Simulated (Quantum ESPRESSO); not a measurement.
# Electron bands of AgCl

AgCl (space group Fm3̄m, No. 225); a = 5.597 Å. The bands below were calculated in Quantum ESPRESSO with the PBE functional and spin–orbit coupling (a plane-wave cutoff of 1007 eV). Dots are the computed points. Zero is the top of the valence band.

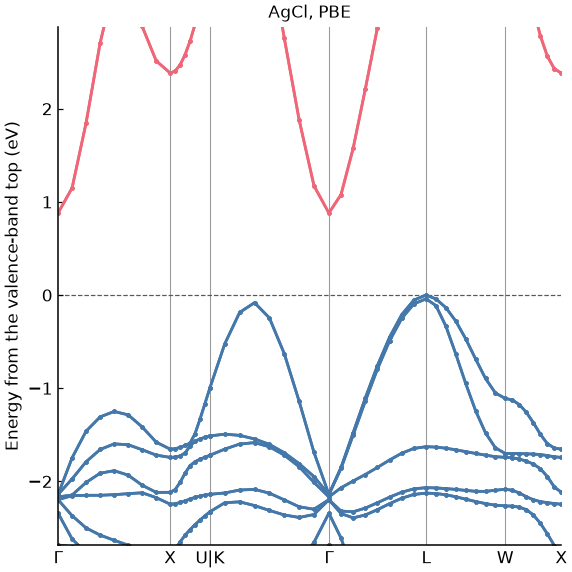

**Where on the path is the highest filled state?** At L.

**Where does the lowest empty state lie?** At Γ.

**Is the gap on this path direct, and how large is it?** Indirect, 0.88 eV; the smallest vertical gap is 2.86 eV.

PBE as a rule gives too small a gap, so the measured one is probably larger.

Measured cost of this study's runs, whether or not they are used above (Quantum ESPRESSO's pw.x, PBE, spin-orbit, AgCl, 2 atoms, cutoff 74 Ry), all on 4 MPI ranks of Arm Neoverse V1, shared host:

| run | k-mesh | wall time |
| --- | --- | --- |
| SCF | 6×6×6 | 23 s |
| bands at fixed density | – | 22 s |

Each time is that of one step. Some steps read the files of earlier runs, which need not all be listed here.

[This study's Quantum ESPRESSO runs used version 7.5.]
